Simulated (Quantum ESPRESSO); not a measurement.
# WSe₂: electron bands

WSe₂ in the hexagonal space group P6₃/mmc; a = 3.290 Å and c = 12.970 Å. The plot shows bands taken from a PBE calculation with spin–orbit coupling by Quantum ESPRESSO (a plane-wave cutoff of 1415 eV). Dots are the computed points. Zero is the top of the valence band.

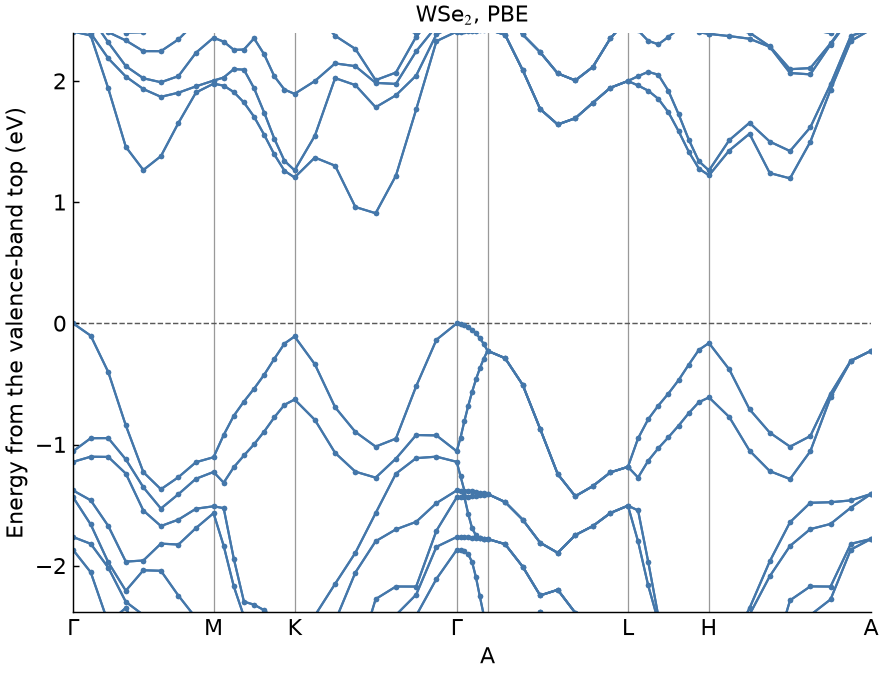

Along this path the valence-band top lies at Γ and the conduction-band bottom between K and Γ (about 50 % of the way from K). The gap between them is 0.91 eV and indirect; the smallest vertical gap is 1.31 eV, at K. PBE as a rule gives too small a gap, so the measured one is probably larger.

```
point  highest filled (eV)  lowest empty (eV)  difference (eV)
    Γ                 0.00               2.41             2.41
    M                −1.10               1.98             3.08
    K                −0.11               1.20             1.31
    A                −0.23               2.43             2.65
    L                −1.18               2.00             3.18
    H                −0.16               1.22             1.38
```

Some of these levels lie outside the frame of the plot.

Wall times in the study that this comes from, which may hold more runs than are used here (Quantum ESPRESSO's pw.x, PBE, spin-orbit, WSe2, 6 atoms, cutoff 104 Ry), all on 8 MPI ranks of Intel Xeon 6975P-C (Granite Rapids), shared host:

| run | k-mesh | wall time |
| --- | --- | --- |
| SCF | 6×6×2 | 4.6 min |
| bands at fixed density | – | 5.8 min |

Each time is that of one step. Some steps read the files of earlier runs, which need not all be listed here.

[This study's Quantum ESPRESSO runs used version 7.5.]
